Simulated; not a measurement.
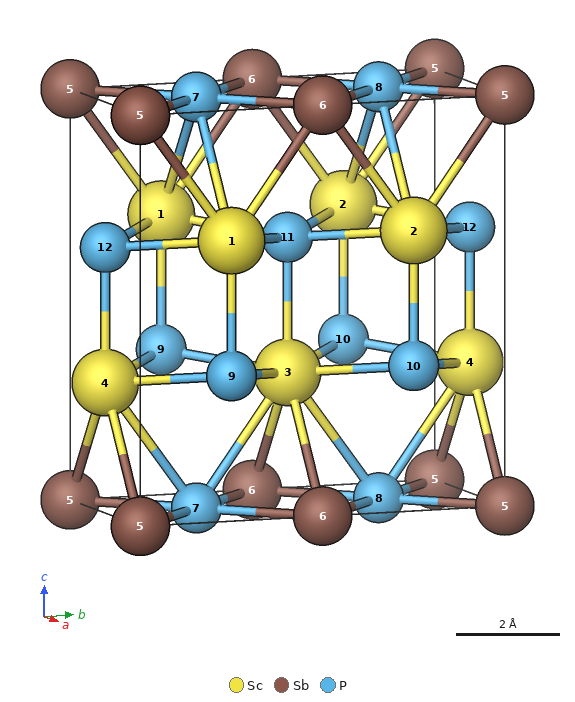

**Figure 1.** The input geometry (ball-and-stick view of the cell of the calculation, seen slightly off an axis; atoms are numbered from 1 in the order of the input).

# Single-point calculation, with input and output: Sc$_{2}$SbP$_{3}$

System: Sc$_{2}$SbP$_{3}$ (12 atoms in the cell).
Method: DFT PBE, scalar-relativistic, plane waves, PAW, no spin polarisation.

The structure was made by a generator, so it may or may not be a known phase. Figures and captions count atoms from 1; the log counts them from 0 in places.

**The input**
```yaml
crystal:
  lattice:
    - [3.7984492031, 0.0, 0.0]
    - [0.0, 7.5968984063, 0.0]
    - [0.0, 0.0, 8.0785304342]
  atoms:
    - { symbol: Sc, position: [0.0, 0.25, 0.6824676891] }
    - { symbol: Sc, position: [0.0, 0.75, 0.6824676891] }
    - { symbol: Sc, position: [0.5, 0.5, 0.3175323109] }
    - { symbol: Sc, position: [0.5, 0.0, 0.3175323109] }
    - { symbol: Sb, position: [0.0, 0.0, 0.0] }
    - { symbol: Sb, position: [0.0, 0.5, 0.0] }
    - { symbol: P, position: [0.5, 0.25, 0.0] }
    - { symbol: P, position: [0.5, 0.75, 0.0] }
    - { symbol: P, position: [0.0, 0.25, 0.3536891789] }
    - { symbol: P, position: [0.0, 0.75, 0.3536891789] }
    - { symbol: P, position: [0.5, 0.5, 0.6463108211] }
    - { symbol: P, position: [0.5, 0.0, 0.6463108211] }
basis:
  ecutwfc: 420
kpoints:
  mp_grid: { grid: [6, 4, 4] }
hamiltonian:
  xc: pbe
scf:
  occupations: { method: gaussian, width: 0.2 }
  lower_state_search: "off"
output:
  forces: true
  stress: true
  eigenvalues: true
```

Hardware: 1 thread of Arm Neoverse V1, 24 GiB of memory available, shared host.

Launch command:
```bash
dft run input.yaml --threads 1 --pin off --max-ram 2560MiB --backend cpu --events-out ev --progress --plain --runs-dir out
```

**Log**
```
Engine: dft, aarch64-unknown-linux-gnu
Pseudopotentials: kind: paw
Pseudopotential: Sc, paw, valence charge 11, recommended cutoff 420 eV (normal), Sc.paw
Pseudopotential: Sb, paw, valence charge 15, recommended cutoff 420 eV (normal), Sb.paw
Pseudopotential: P, paw, valence charge 5, recommended cutoff 420 eV (normal), P.paw
Functional definition: PBE
  parameter kappa = 0.804
  parameter beta = 0.06672455060314922
  exchange = pbe_x(kappa = kappa, mu = beta*pi^2/3)
  correlation = pbe_c(beta = beta)
Crystal: 12 atoms, lattice volume = 233.118 Å³
Basis set: ecut = 420 eV, 4619 PW (Γ), exchange–correlation on 54×108×108 points (8 copies of the dense FFT grid, shifted against one another)
Bands: 64, of which v1, the nominal top of the filled ones, is band 52 counted from 1 (51 counted from 0)
Symmetry: 8 space group operations
Space group: P-4m2 (ITA 115), of the structure as read, at distance tolerance 6.2e-5 Å
k-points: 36 of 96 (time reversal used)
Non-local potential: Sc, projectors of the file, l = 0: 3, l = 1: 2, l = 2: 3, l = 3: 1
Non-local potential: Sb, projectors of the file, l = 0: 2, l = 1: 2, l = 2: 2, l = 3: 2
Non-local potential: P, projectors of the file, l = 0: 2, l = 1: 2, l = 2: 2
PAW form: soft (Blöchl's): semilocal exchange-correlation on the pseudo side does not see the compensation charge
PAW one-centre angular grid: Sc, 590 points (default); XC on 64 Gauss nodes
PAW one-centre angular grid: Sb, 590 points (default); XC on 64 Gauss nodes
PAW one-centre angular grid: P, 110 points (default); XC on 64 Gauss nodes
Initial density: superposition of atomic densities (neutral atoms: chi_scale 0, normalization atom), corrected by the library's trained network
Initial wavefunctions: pseudopotential atomic-orbital guess
Functional: x = pbe(κ = 0.804, μ = 0.2195149727645171), c = pbe(β = 0.06672455060314922)
SCF iter   1: F=—  HF=-26054.274119 eV  |F-HF|=—  |Δ(HF+E_count)|=         —  Δρ=4.25e-3  dr2=1.72e-1  ethr=1.77e-3  ⟨swp⟩=7.8  Hψ=10201  notcnv=0
preconditioner: auto → Kerker (q_TF=auto, 2.385 Å⁻¹)  [metal: Δε(μ)=0.024 eV  Ē_g=6.623 eV  σ=0.200 eV  W_gap=0.07  n_scr=52 (ndim 8)  ℏωp=17.5 eV  f_vac=0.000  D(μ)=6.53/eV (n_scr^D=38)]
SCF iter   2: F=—  HF=-26054.252123 eV  |F-HF|=—  |Δ(HF+E_count)|=   2.20e-2  Δρ=2.10e-3  dr2=5.16e-2  ethr=1.65e-4  ⟨swp⟩=1.9  Hψ=2883  notcnv=0  defer=5
SCF iter   3: F=—  HF=-26054.245899 eV  |F-HF|=—  |Δ(HF+E_count)|=   6.22e-3  Δρ=5.91e-4  dr2=1.99e-3  ethr=4.97e-5  ⟨swp⟩=2.0  Hψ=2567  notcnv=0  defer=5
SCF iter   4: F=—  HF=-26054.245635 eV  |F-HF|=—  |Δ(HF+E_count)|=   2.65e-4  Δρ=2.43e-4  dr2=4.32e-4  ethr=1.91e-6  ⟨swp⟩=2.9  Hψ=4222  notcnv=0  defer=5
SCF iter   5: F=—  HF=-26054.245579 eV  |F-HF|=—  |Δ(HF+E_count)|=   5.59e-5  Δρ=8.71e-5  dr2=4.38e-5  ethr=4.16e-7  ⟨swp⟩=2.0  Hψ=2552  notcnv=0  defer=5
SCF iter   6: F=—  HF=-26054.245629 eV  |F-HF|=—  |Δ(HF+E_count)|=   5.01e-5  Δρ=3.29e-5  dr2=4.59e-6  ethr=4.21e-8  ⟨swp⟩=2.7  Hψ=3746  notcnv=0  defer=5
SCF iter   7: F=—  HF=-26054.245629 eV  |F-HF|=—  |Δ(HF+E_count)|=   3.77e-7  Δρ=1.13e-5  dr2=4.19e-7  ethr=4.41e-9  ⟨swp⟩=2.2  Hψ=3446  notcnv=0  defer=5
SCF iter   8: F=-26054.245629 eV  HF=-26054.245629 eV  |F-HF|=1.92e-8  |Δ(HF+E_count)|=   2.00e-8  Δρ=2.80e-6  dr2=3.41e-8  ethr=9.62e-11  ⟨swp⟩=13.9  Hψ=10979  notcnv=0
SCF 1 converged in 8 iterations: F = -26054.245629 eV  dr2 = 3.41e-8
  greatest PAW one-centre occupation: 0.998 electrons in one spin orbital (limit 2), on the Sc atom at site 1 (counted from 0), in its partial waves of l = 0
SCF converged after 8 iterations
Free energy (F): -26054.245629 eV
Harris-Foulkes:  -26054.245629 eV  (|F-HF|=1.92e-8)
Internal energy: -26054.108266 eV  (E = F + TS)
E sigma→0 (E₀):  -26054.176947 eV
Entropy (-TS):   -0.137362 eV (-11.447 meV/atom)
Fermi energy:    10.313023 eV
--- Per-component energies (eV) ---
  E_band       = -826.724158
  E_kinetic    = 1883.131684
  E_local      = -6860.276136  (includes V_loc(G=0)·N_el)
  E_nonlocal   = 1255.833015
  E_hartree    = 2736.737613
  E_xc         = -1068.670762
  E_vxc        = -1081.374063  (∫ρ·V_xc dr)
  E_paw        = -16388.087658  (= ΣΔE_a)
  E_vpaw       = -1497.509452  (= ΣTr[D̂ρ^β])
  E_aug_tail   = 0.000054  (compensation charges beyond the density's cutoff)
  E_ewald      = -7612.776076
  E_smearing   = -0.137362  (= −TS)
  E_closure    = -0.000000  (closes the sum)
  Σ components = -26054.245629   (vs F -26054.245629, Δ=0.00e0)
--- Forces (eV/Å), atoms counted from 1 ---
  atom   1  Sc     0.00000000     0.00000000     0.00361885
  atom   2  Sc     0.00000000     0.00000000     0.00361885
  atom   3  Sc    -0.00000000     0.00000000     0.01416401
  atom   4  Sc    -0.00000000     0.00000000     0.01416401
  atom   5  Sb     0.00000000     0.00000000    -0.01430981
  atom   6  Sb     0.00000000     0.00000000    -0.01430981
  atom   7  P     -0.00000000    -0.00000000    -0.00015715
  atom   8  P     -0.00000000    -0.00000000    -0.00015715
  atom   9  P      0.00000000     0.00000000     0.01119076
  atom  10  P      0.00000000     0.00000000     0.01119076
  atom  11  P      0.00000000     0.00000000    -0.01452295
  atom  12  P      0.00000000     0.00000000    -0.01452295
  max |Σ_I F_I| component: 3.26e-5 eV/Å
--- Stress (GPa, compression-positive) ---
       -0.136902       0.000000       0.000000
        0.000000       0.264341       0.000000
        0.000000       0.000000      -0.230708
  P = ⅓ Tr σ = -0.0344 GPa (-0.344 kbar)
--- Band table (eV; the first three rows and the last of 36) ---
  k-point 0: bands = ["-39.0630", "-39.0599", "-39.0584", "-39.0583", "-19.0194", "-19.0166", "-19.0080", "-19.0060", "-18.9702", "-18.9691", "-18.9657", "-18.9650", "-18.9625", "-18.9584", "-17.7665", "-17.7504", "-17.7439", "-17.7302", "-17.7120", "-17.6942", "-17.6610", "-17.6597", "-17.6517", "-17.6389", "-17.6383", "-17.6335", "-3.1415", "-0.9226", "-0.4720", "-0.0982", "0.5932", "1.1638", "1.2550", "5.1766", "5.5298", "5.6914", "5.6981", "6.6672", "6.6677", "7.5617", "8.1848", "8.2007", "8.4008", "8.4561", "9.1749", "9.3452", "9.3461", "9.6728", "9.9571", "10.0399", "10.2676", "10.4564", "10.6314", "10.6324", "10.8050", "11.0970", "11.3403", "12.0311", "12.3187", "12.5383", "12.6055", "12.6058", "12.7232", "12.8068"]
  k-point 1: bands = ["-39.0630", "-39.0599", "-39.0584", "-39.0583", "-19.0194", "-19.0166", "-19.0080", "-19.0059", "-18.9702", "-18.9691", "-18.9657", "-18.9650", "-18.9625", "-18.9584", "-17.7656", "-17.7503", "-17.7446", "-17.7311", "-17.7121", "-17.6936", "-17.6608", "-17.6595", "-17.6517", "-17.6391", "-17.6385", "-17.6335", "-3.1227", "-0.9100", "-0.4470", "-0.3210", "0.8526", "1.1204", "1.1826", "5.1807", "5.4616", "5.8395", "5.9684", "6.6641", "6.6647", "7.7379", "7.7499", "7.9917", "8.3623", "8.4294", "9.2459", "9.3208", "9.3217", "9.5916", "9.7104", "10.1260", "10.1562", "10.5998", "10.7745", "10.7754", "10.8391", "11.1553", "11.2363", "12.0364", "12.3125", "12.3255", "12.3258", "12.6980", "12.7809", "12.8795"]
  k-point 2: bands = ["-39.0630", "-39.0599", "-39.0584", "-39.0583", "-19.0194", "-19.0166", "-19.0080", "-19.0059", "-18.9702", "-18.9691", "-18.9657", "-18.9650", "-18.9625", "-18.9584", "-17.7645", "-17.7501", "-17.7452", "-17.7321", "-17.7122", "-17.6930", "-17.6605", "-17.6593", "-17.6517", "-17.6393", "-17.6388", "-17.6335", "-3.1033", "-0.8970", "-0.4762", "-0.4204", "1.0469", "1.0778", "1.1109", "5.1926", "5.2592", "6.3662", "6.4477", "6.6612", "6.6617", "7.1029", "7.1131", "8.3285", "8.4044", "8.5815", "9.2987", "9.2996", "9.3135", "9.5470", "9.5936", "9.7690", "10.0832", "10.2159", "10.9542", "10.9552", "11.1469", "11.3512", "11.4293", "12.0419", "12.0614", "12.0618", "12.3061", "12.6764", "12.7353", "13.0053"]
  k-point 35: bands = ["-39.0570", "-39.0570", "-39.0568", "-39.0568", "-19.0228", "-19.0228", "-18.9945", "-18.9945", "-18.9730", "-18.9730", "-18.9655", "-18.9655", "-18.9580", "-18.9580", "-17.7423", "-17.7423", "-17.7405", "-17.7405", "-17.7098", "-17.7098", "-17.6905", "-17.6905", "-17.6791", "-17.6791", "-17.6595", "-17.6595", "-0.3828", "-0.3828", "0.1236", "0.1236", "1.1299", "1.1299", "1.2090", "1.2090", "5.6737", "5.6737", "6.0203", "6.0203", "6.5764", "6.5764", "6.6859", "6.6859", "7.5374", "7.5374", "7.5710", "7.5710", "8.5947", "8.5947", "8.6414", "8.6414", "9.9293", "9.9293", "10.1562", "10.1562", "12.4148", "12.4148", "12.4226", "12.4226", "13.0931", "13.0931", "13.1872", "13.1872", "13.3281", "13.3281"]
```

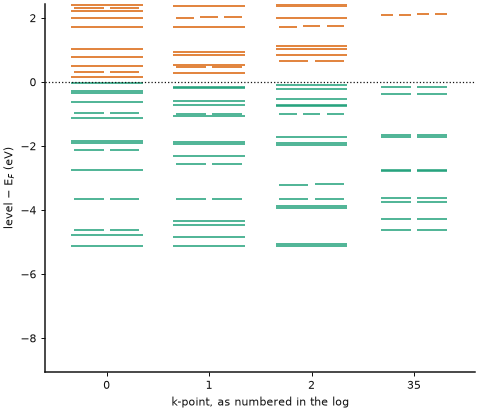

**Figure 2.** Kohn–Sham levels near the Fermi level (dotted) at the few k-points that the log prints; levels within 0.02 eV of each other stand side by side. The system is metallic on the full mesh.

**Key numbers**

| quantity | value |
| --- | --- |
| outcome | converged |
| space group (tolerance 0.01 Å) | P-4m2 (115) |
| electrons treated | 104 |
| free energy | −26054.2456 eV |
| Fermi energy | 10.313 eV |
| gap on the k-point mesh | none (metallic) |
| pressure | −0.03 GPa |
| largest force (length of the vector) | 0.015 eV/Å |
| wall time | 51 s |
| peak memory | 0.66 GiB |
